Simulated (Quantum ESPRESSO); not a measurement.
Consider SrAs2O6 (P-31m).

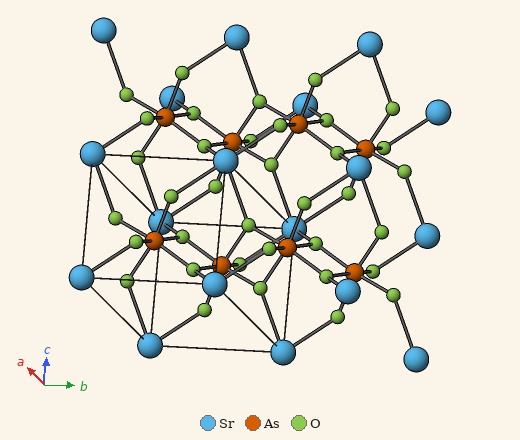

The structure (strontium blue, arsenic orange, oxygen green). 1×2×2 cells are drawn. Some periodic images of atoms are drawn too.

```
CELL_PARAMETERS angstrom
4.87850 0.00000 0.00000
-2.43925 4.22491 0.00000
0.00000 0.00000 5.45107
ATOMIC_POSITIONS crystal
Sr 0.00000 0.00000 0.00000
As 0.66667 0.33333 0.50000
As 0.33333 0.66667 0.50000
O 0.61645 0.00000 0.69060
O 0.38355 0.00000 0.30940
O 0.61645 0.61645 0.30940
O 0.38355 0.38355 0.69060
O 0.00000 0.38355 0.30940
O 0.00000 0.61645 0.69060
```

Absorber: atom 4, with 2 As at 1.84 Å (bent, 100°, site symmetry m). Method: Quantum ESPRESSO XSpectra, LDA, full core hole (charged cell), 9-atom cell with 4.9 Å between holes, 5×5×4 k points, dipole transitions, Lorentzian half width 0.3 eV up to 4 eV, rising linearly to 2.5 eV at 25 eV (counted from xe0, 1.4 eV below the zero used here).

Where do the maxima of the O K edge fall?

Main maxima up to 24 eV above the zero (height): 1.6 eV (2.56) and 7.0 eV (2.02). A K edge sees empty p states on the absorber. The total-energy difference plus the lowest empty eigenvalue puts the zero at 534.63 eV. One term is added: -8.83 eV, since the hole is spin-paired here and a spin-polarised one costs that much less in the free atom (computed apart). The photon energy is then 525.80 eV. The functional and the charged cell's background leave an error in such absolute values: in the free atom LDA prices this hole 4.1 eV below PBE (computed apart), and PBE is itself good to a few eV.

The O K spectrum (energy from the lowest empty level; intensity scaled to a mean of 1 over the first 20 eV; the points at xe0, where the cut of filled states can leave a spike, are interpolated; polarised curves are means over the symmetry-equivalent atoms):

```csv
E (eV),isotropic,ε ⊥ c,ε ∥ c
-2.0,0.06,0.06,0.04
-0.5,0.16,0.18,0.12
1.0,2.15,2.66,1.12
2.5,0.47,0.51,0.40
4.0,0.48,0.47,0.50
5.5,1.40,1.39,1.40
7.0,2.02,2.13,1.80
8.5,1.63,1.61,1.65
10.0,1.08,1.12,1.02
11.5,0.88,0.88,0.89
13.0,0.71,0.67,0.80
14.5,0.63,0.60,0.68
16.0,0.59,0.57,0.63
17.5,0.56,0.53,0.61
19.0,0.55,0.52,0.60
20.5,0.56,0.54,0.60
22.0,0.59,0.57,0.62
23.5,0.62,0.60,0.65
25.0,0.66,0.65,0.68
26.5,0.69,0.70,0.68
28.0,0.70,0.71,0.67
29.5,0.68,0.69,0.64
31.0,0.63,0.64,0.60
```

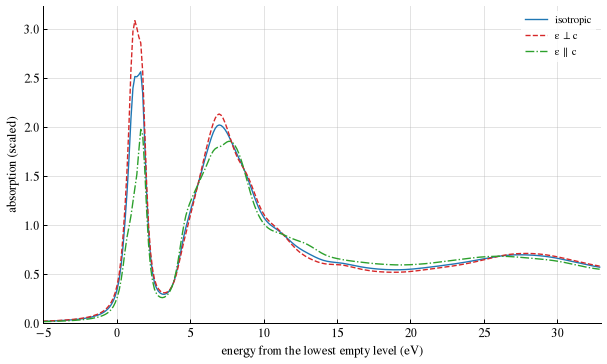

The O K edge.

The holes are only 4.9 Å apart, so the shape is probably not converged with cell size; no larger cell was run here. Lifetime broadening is put in by hand, and intensities beyond about 20 eV depend on it and on the partial waves; weight that the partial waves miss at high energy is lost. The structure is a computed Materials Project entry and may be a hypothetical form.

Wall times in the study that this comes from, which may hold more runs than are used here (LDA, SrAs2O6, 9 atoms, cutoff 50 Ry), on shared hosts:

| program | run | k-mesh | core hole | hardware | wall time |
| --- | --- | --- | --- | --- | --- |
| Quantum ESPRESSO's pw.x | SCF | 6×6×5 | – | 4 MPI ranks of Intel Xeon Platinum 8559C (Emerald Rapids) | 45 s |
| Quantum ESPRESSO's pw.x | SCF | 4×4×4 | FCH | 4 MPI ranks of Intel Xeon Platinum 8559C (Emerald Rapids) | 22 s |
| Quantum ESPRESSO's xspectra.x | a stored spectrum broadened anew | 5×5×4 | FCH | 1 thread of Intel Xeon Platinum 8559C (Emerald Rapids) | 4.9 s |

Each time is that of one step. Some steps read the files of earlier runs, which need not all be listed here.

[Banner, clock and machine lines of the logs are left out without a mark of their own.]

[Logs are printed without paths, hosts, clocks, repeated set-up lines and the standing remarks that a program may print on its own settings, such as how far it seeks lower states.]

[Hosts, paths, dates, database ids (printed as entryN), source tags and the programs' standing remarks are cut or masked in the printed files.]

[Lists of maxima count a maximum above −3 eV only where it reaches 4 % of the highest in the window and stands out from its surroundings by 2 % of it (1.5 % where it reaches 55 %); shoulders and weaker maxima are passed over, and of the rest the first, up to two pre-edge ones and the few strongest are named.]

[This study's Quantum ESPRESSO runs used version 7.5.]
